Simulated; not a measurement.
# P_Zn (+2) in a 72-atom cell of ZnO (P6_3mc), part 2 of 2

Wanted: the geometry of P_Zn at charge +2 in ZnO (P6_3mc), and the states that it brings. We take a cell of 72 host atoms with 1 Zn taken out and 1 P put in.

Plane-wave PAW DFT, r2SCAN; relaxation and single points of a defect supercell at fixed charge in a uniform background.

So far: The starting structure; Relaxing the atoms, r2SCAN.

### Step 2. Relaxing the atoms, r2SCAN (continued)

Level of this step: plane-wave PAW DFT, r2SCAN; relaxation of all atoms of a defect supercell at fixed charge in a uniform background; PAW set soft_1.

Relaxation path:

| step | energy less that of the first step (eV) | largest force component (eV/Å) |
| --- | --- | --- |
| 1 | 0.0000 | 3.1861 |
| 2 | -1.6744 | 2.7828 |
| 3 | -3.8143 | 2.2763 |
| 4 | -5.2201 | 1.5991 |
| 5 | -5.3179 | 3.7969 |
| 6 | -5.4853 | 0.5675 |
| 7 | -5.5034 | 0.0485 |
| 8 | -5.5041 | 0.0330 |
| 9 | -5.5042 | 0.0187 |

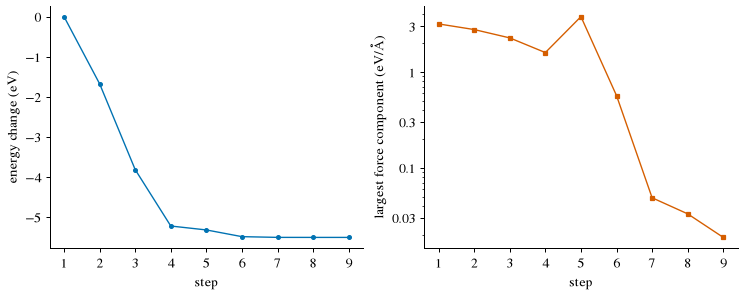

Energy and largest force along the relaxation.

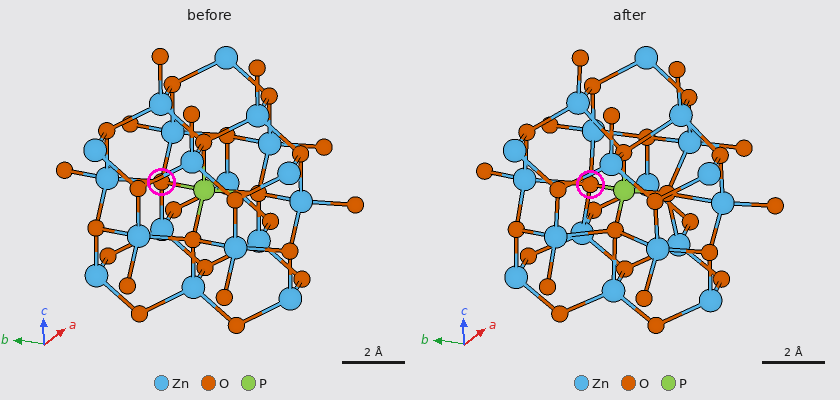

Before and after: the atoms that start within 5 Å of the centre. O43, which moves most, is ringed if it is among them.

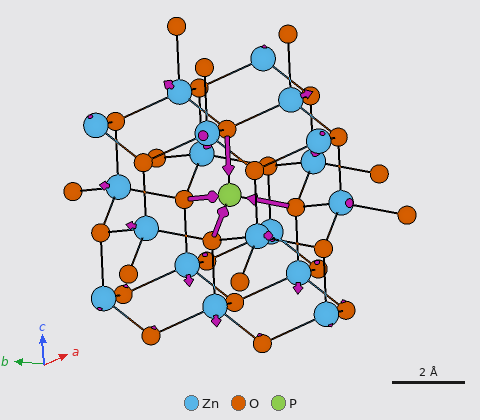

Displacements in the relaxation from the typed sites near the centre, exaggerated, the mean shift taken out; the longest in the cell stands for 0.41 Å.

The atoms that moved most (Å, from the sites as typed, ahead of the random displacement, the mean shift of all atoms taken out):

| atom | dx | dy | dz | length |
| --- | --- | --- | --- | --- |
| O43 | -0.001 | -0.391 | 0.132 | 0.412 |
| O11 | 0.338 | 0.195 | 0.132 | 0.412 |
| O35 | -0.335 | 0.194 | 0.133 | 0.409 |
| O40 | -0.001 | 0.000 | -0.388 | 0.388 |
| Zn37 | 0.101 | -0.060 | 0.031 | 0.122 |
| Zn45 | 0.001 | 0.116 | 0.029 | 0.120 |
| Zn13 | -0.099 | -0.059 | 0.027 | 0.119 |
| Zn9 | 0.010 | 0.004 | -0.118 | 0.118 |

The largest force component ends at 0.0187 eV/Å, within the tolerance of 0.02 eV/Å. The energy fell by 5.50 eV, counted from the randomly displaced start.

Neighbours of P38 at the end:

| atom | distance (Å) |
| --- | --- |
| O11 | 1.566 |
| O43 | 1.566 |
| O40 | 1.567 |
| O35 | 1.568 |
| O36 | 3.276 |
| Zn13 | 3.278 |
| Zn45 | 3.280 |
| Zn37 | 3.282 |
| Zn30 | 3.308 |
| Zn62 | 3.311 |
| Zn6 | 3.312 |
| Zn46 | 3.312 |
| Zn14 | 3.313 |
| Zn33 | 3.313 |
| Zn41 | 3.315 |
| Zn70 | 3.315 |

Among the atoms that came to bonding distance: O11–P38 1.57 Å (from 1.97); O35–P38 1.57 Å (from 1.97); O40–P38 1.57 Å (from 1.98).

### Step 3. Levels and charges at this geometry

Defect states can disperse in a cell of this size, so the energy is taken again at a 2×2×2 shifted mesh, on the relaxed structure. This run also reports how far each state near the gap is spread, and the spin density at the nuclei.

The sampling is now a 2×2×2 shifted mesh.

The input, qp2_M1.point/input.yaml:

```yaml
crystal:
  checkpoint: "../qp2_M1.relax.run"
  host: checkpoint
total_charge: 2
basis:
  ecutwfc: 500
  xc_grid: 2
hamiltonian:
  xc: r2scan
  pseudopotentials: { kind: paw, paw: { folder: soft_1 } }
kpoints:
  mp_grid: { grid: [2, 2, 2], shift: [0.5, 0.5, 0.5] }
magnetization:
  spin_polarized: true
  initial_magnetization: 1
  spin_locking: { lock_magnetization: hard }
scf:
  occupations: { method: fermi_dirac, width: 0.01 }
  max_iter: 60
output:
  forces: true
  eigenvalues: true
  charged_corrections:
    epsilon: [5.3, 5.3, 5.34]
    static_epsilon: [10.07, 10.07, 10.93]
    defect_position: [0.444444, 0.555556, 0.500209]
  eigenstates: { localisation: true }
  populations: true
  efg: {}
checkpoint:
  read: "../qp2_M1.relax.run"
  write: "../qp2_M1.point.run"
  compress: false
  write_wavefunctions: false
  write_every: 100000
```

The run is started by

```bash
> dft run input.yaml --threads 4 --pin off --max-ram 15073MiB --backend cpu --events-out ev --progress --plain --runs-dir out
```

Numbers of over 12 decimals in the logs are rounded to 6 here.

What it wrote:

```text
[...]
crystal.checkpoint: the structure is that of <dir>, a `relax` run, at its step 9: its result, under r2scan at a charge of 2 e; 72 atoms read, 0 with a starting moment; crystal.structure_sha256 for this input is
[...]
Crystal: 72 atoms, lattice volume = 850.248 Å³
Basis set: ecut = 500 eV, 21561 PW (Γ), exchange–correlation on 144×144×160 points (8 copies of the dense FFT grid, shifted against one another)
Bands: 392, of which v1, the nominal top of the filled ones, is band 320 counted from 1 (319 counted from 0)
Symmetry: 1 space group operations
[...]
k-points: 4 of 8 (time reversal used)
[...]
Stability of the state it starts from, as read at its close in the collinear treatment: not read, because the mixer in use, unlike msr1, does not test its closes by its own steps (another_mixer); its run was given moments
Starting moments: Σ|m| = 1 μB on 72 of 72 sites; this step starts from the density that it was given
[...]
SCF iter   9: F=-137667.664221 eV  HF=-137667.664221 eV  |F-HF|=1.11e-9  |Δ(HF+E_count)|=   1.02e-8  Δρ=1.43e-6 (↑1.43e-6 ↓1.39e-6)  dr2=4.59e-8  dr2_τ=5.38e-10  dr2_m=5.68e-10  M=1.000 μB ∫|m|=1.020 μB  ethr=1.56e-11  ⟨swp⟩=4.6  Hψ=10566  notcnv=0
SCF 1 converged in 9 iterations: F = -137667.664221 eV  dr2 = 4.59e-8
[...]
this state was not tested for a lower state beside it, because the mixer in use, unlike msr1, does not test its closes by its own steps (another_mixer; see scf.mixing.algorithm and scf.lower_state_search)
SCF converged after 9 iterations
Magnetization: 1.0000 μB (320.0000 up, 319.0000 down)
Absolute magnetization: 1.0389 μB (∫|ρ↑−ρ↓|, with the PAW one-centre terms)
[...]
Per-site moments (μB) at R_I (Å): [(0.00159683, 0.804331), (0.00184442, 0.809409), (0.010164, 0.796212), [... 69 left out ...]
Free energy (F): -137667.664221 eV
[...]
Internal energy: -137667.664221 eV  (E = F + TS)
E sigma→0 (E₀):  -137667.664221 eV
Fermi energy:    9.116697 (↑ 9.752920, ↓ 7.890476) eV
[...]
--- Forces (eV/Å), atoms counted from 1 ---
  atom   1  Zn    -0.01003598     0.00132447     0.00232595
  atom   2  Zn     0.00975703    -0.00603615     0.00319925
  [... 6 atoms left out ...]
  atom   9  Zn    -0.00933844     0.00573458     0.00359426
  [... 1 atom left out ...]
  atom  11  O     -0.00006351    -0.01566213     0.00836727
  [... 1 atom left out ...]
  atom  13  Zn    -0.01308925     0.00535058     0.00850482
  [... 21 atoms left out ...]
  atom  35  O     -0.03214530     0.01856667     0.02041357
  atom  36  O      0.00917628    -0.00338177    -0.00860921
  [... 1 atom left out ...]
  atom  38  P      0.00432630     0.00311599    -0.01775879
  [... 1 atom left out ...]
  atom  40  O      0.00966423    -0.00200055    -0.02663575
  atom  41  Zn    -0.00599177     0.00122322    -0.00446667
  [... 1 atom left out ...]
  atom  43  O      0.01597548     0.00146859     0.01689422
  [... 1 atom left out ...]
  atom  45  Zn    -0.01008529     0.00009292     0.01107977
  [... 27 atoms left out ...]
  max |Σ_I F_I| component: 1.56e-2 eV/Å
--- PAW observables at the nuclei: V_zz in 10²¹ V/m², potentials from the cell's mean, atoms counted from 1 ---
  [... 16 lines on atoms farther from the defect left out ...]
  atom   9  Zn V_zz =   +11.175493   η = 0.0464   by run symmetry: allowed
            electrostatic potential = -3945.448779 V   contact ρ = 169867.679481 e/Å³   contact ρ_s (e/Å³): all electrons +0.700770, valence +0.702102
  [... 2 lines on atoms farther from the defect left out ...]
  atom  11  O  V_zz =    +9.115251   η = 0.0618   by run symmetry: allowed
[...]
atom  13  Zn V_zz =   +10.287318   η = 0.0598   by run symmetry: allowed
[...]
atom  35  O  V_zz =    +9.216529   η = 0.0563   by run symmetry: allowed
[...]
atom  36  O  V_zz =    -0.483650   η = 0.1704   by run symmetry: allowed
[...]
atom  38  P  V_zz =    -0.063094   η = 0.9815   by run symmetry: allowed
[...]
atom  40  O  V_zz =    +9.165556   η = 0.0032   by run symmetry: allowed
[...]
atom  41  Zn V_zz =   +11.106056   η = 0.0484   by run symmetry: allowed
[...]
atom  43  O  V_zz =    +9.129990   η = 0.0583   by run symmetry: allowed
[...]
atom  45  Zn V_zz =   +10.354373   η = 0.0608   by run symmetry: allowed
[...]
F Makov-Payne    = n/a  (the rows are of the electrons' constant alone; dft place-levels tells what screens the charge)
[...]
--- Band table (eV; the first three rows and the last of 8) ---
[...]
[... further k-points left out ...]
--- Löwdin populations: 72 sites ---
  site symbol       q [e]    m [muB]
     0     Zn     10.5178     0.0130
     1     Zn     10.5265     0.0129
  [... 6 atoms left out ...]
     8     Zn     10.5340     0.0186
  [... 1 atom left out ...]
    10      O      6.9670     0.0071
  [... 1 atom left out ...]
    12     Zn     10.5341     0.0196
  [... 21 atoms left out ...]
    34      O      6.9678     0.0074
    35      O      7.3157     0.0104
  [... 1 atom left out ...]
    37      P      2.8985     0.0075
  [... 1 atom left out ...]
    39      O      6.9707     0.0061
    40     Zn     10.5339     0.0186
  [... 1 atom left out ...]
    42      O      6.9671     0.0071
  [... 1 atom left out ...]
    44     Zn     10.5343     0.0197
  [... 27 atoms left out ...]
  spilling = 0.009220 (of n_electrons = 639.000000)
```

It took 8.4 min on 4 threads of Arm Neoverse V1, shared host; peak memory 8.2 GiB.

Reading the cycles: dr2 is the Hartree energy of the density residual (eV), the measure of convergence; HF is the Harris–Foulkes estimate of the energy, which meets the free energy F at convergence.

Under r2SCAN at a 2×2×2 shifted mesh the largest force component on this structure is 0.03 eV/Å.

From eigenstates.tsv, first k-point; energies on the run's zero. The participation number counts the atoms that a state is spread over, of 72; bands count from 0.

| spin | band | energy (eV) | occupation | participation | largest share on | share |
| --- | --- | --- | --- | --- | --- | --- |
| down | 313 | 6.463 | 1.00 | 44.7 | O4 | 0.05 |
| down | 314 | 6.539 | 1.00 | 46.5 | O23 | 0.04 |
| down | 315 | 6.552 | 1.00 | 45.9 | O31 | 0.05 |
| down | 316 | 6.579 | 1.00 | 42.9 | O39 | 0.05 |
| down | 317 | 6.681 | 1.00 | 49.6 | O20 | 0.04 |
| down | 318 | 6.808 | 1.00 | 39.1 | O55 | 0.05 |
| down | 319 | 9.428 | 0.00 | 69.2 | O51 | 0.02 |
| down | 320 | 10.244 | 0.00 | 55.3 | Zn14 | 0.03 |
| down | 321 | 10.317 | 0.00 | 56.9 | Zn30 | 0.03 |
| down | 322 | 10.581 | 0.00 | 67.4 | Zn9 | 0.02 |
| down | 323 | 11.147 | 0.00 | 52.7 | Zn13 | 0.04 |
| up | 314 | 6.521 | 1.00 | 46.4 | O23 | 0.04 |
| up | 315 | 6.535 | 1.00 | 45.7 | O31 | 0.05 |
| up | 316 | 6.561 | 1.00 | 42.9 | O39 | 0.05 |
| up | 317 | 6.663 | 1.00 | 49.6 | O20 | 0.04 |
| up | 318 | 6.791 | 1.00 | 39.1 | O55 | 0.05 |
| up | 319 | 9.383 | 1.00 | 68.9 | O51 | 0.02 |
| up | 320 | 10.197 | 0.00 | 55.1 | Zn14 | 0.04 |
| up | 321 | 10.275 | 0.00 | 56.8 | Zn30 | 0.03 |
| up | 322 | 10.539 | 0.00 | 67.3 | Zn9 | 0.02 |
| up | 323 | 11.103 | 0.00 | 52.6 | Zn13 | 0.04 |
| up | 324 | 11.216 | 0.00 | 55.8 | O28 | 0.03 |

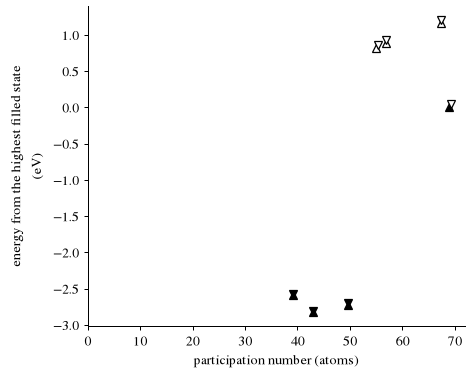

States next to the filling edge at the first k-point: energy against spread. Filled marks are occupied, open marks empty; triangles up and down are the spins.

Valence electrons by atom (Löwdin), nearest atoms first, with the excess over far atoms of the same element, which can also hold differences between inequivalent host sites (the log counts sites from 0):

| atom | distance from the centre (Å) | electrons | excess |
| --- | --- | --- | --- |
| P38 | 0.02 | 2.898 | - |
| O43 | 1.56 | 6.967 | -0.338 |
| O11 | 1.56 | 6.967 | -0.338 |
| O35 | 1.57 | 6.968 | -0.337 |
| O40 | 1.59 | 6.971 | -0.334 |
| O36 | 3.26 | 7.316 | 0.011 |
| Zn13 | 3.29 | 10.534 | 0.009 |
| Zn45 | 3.29 | 10.534 | 0.009 |

The atoms' spheres hold 0.43 of the 1 μB, none over 0.02 μB.

Contact couplings A = (2/3) μ0 ge μB gN μN ρs / (2S h), for each element's most abundant magnetic isotope:

| atom | isotope | distance from the centre (Å) | contact spin density (e/Å³) | A (MHz) |
| --- | --- | --- | --- | --- |
| P38 | 31P | 0.02 | 0.361 | 96.8 |
| O51 | 17O | 4.98 | 0.623 | -55.9 |
| O27 | 17O | 4.98 | 0.607 | -54.5 |
| O59 | 17O | 4.98 | 0.605 | -54.4 |
| O35 | 17O | 1.57 | 0.543 | -48.8 |
| Zn30 | 67Zn | 3.32 | 1.13 | 46.8 |
| Zn62 | 67Zn | 3.32 | 1.12 | 46.7 |
| Zn70 | 67Zn | 3.31 | 1.12 | 46.5 |
| Zn6 | 67Zn | 3.31 | 1.11 | 46.3 |
| O43 | 17O | 1.56 | 0.506 | -45.5 |

From the caveats of place-levels on the r2SCAN run of this state at a 2×2×2 shifted mesh, each cut to its opening words:

- charge +2 (1 μB): how wide its charge is, is not read beside other atoms or cores, and a band state would take no correction
- charge +2 (1 μB): its alignment with the host at atomic sites is doubtful: the mean over the far sites moves by -0.0785 eV from their farther parts to their nearer, more than [...]
- charge +2 (1 μB): its displacements don't fall off away from the defect: farther atoms stand 0.012 Å off the host's places
- charge +2 (1 μB): its moments are held at its close (magnetization.spin_locking), by a field of 0.267 eV a Bohr magneton, and its energy and levels are of the state that this [...]
- charge +2 (1 μB): flagged: stability check not made

### Step 4. Results

```yaml
charge: +2
total_moment: 1.00 μB, locked in the input
energy_gained_in_the_first_finished_relaxation_of_this_state_as_set_up: 5.50 eV, from the randomly displaced start
largest_displacement_from_the_ideal_sites: 0.41 Å
neighbours_of_p38: O 1.57, O 1.57, O 1.57, O 1.57, O 3.28, Zn 3.28, Zn 3.28, Zn 3.28, Zn 3.31, Zn 3.31, Zn 3.31, Zn 3.31, Zn 3.31, Zn 3.31 Å
move_of_p38_off_its_site: 0.02 Å
states_at_the_filling_edge: highest filled above lowest empty
```

**Reading.** At charge +2 the cell relaxes by 5.50 eV from its start (a figure that depends in part on that start) in its first finished relaxation; after the last one (r2SCAN) atoms stand up to 0.41 Å from the ideal sites. place-levels (r2SCAN) holds charge +2 at 1 μB, and puts (+2/+1) at 2.52 eV (no change of the lowest state) above the valence top, with a gap of 1.23 eV. The energy fell by 5.504 eV from the randomly displaced start; against the sites as typed, O43 ends farthest off, by 0.41 Å, once the mean shift is taken out. Against a neutral run at the same places, place-levels reads the difference in charge as wide (3.42 Å where it is widest against the cell, wide from 1.46 Å); the carrier so read can be that of either run. Under r2SCAN at a 2×2×2 shifted mesh, the highest filled level lies above the lowest empty one, over k-points or spin channels, under a smearing of 0.01 eV. Under r2SCAN the spin or a carrier reads as spread out; as far as it is, those hyperfine couplings shrink as the cell grows and aren't those of a centre alone. Keep in mind: r2SCAN makes the gap too small and tends to spread out bound carriers.

[Logs are printed without paths, hosts, clocks, repeated set-up lines and the standing remarks that a program may print on its own settings, such as how far it seeks lower states.]

[Hosts, paths, dates, database ids (printed as entryN), source tags and the programs' standing remarks are cut or masked in the printed files.]

[A defect's name tells the site on which it was built; relaxed atoms can leave that site.]

[For some hosts the program warned that the k-mesh of the response run may be too coarse for force constants and the static dielectric constant; such warnings are not shown here.]
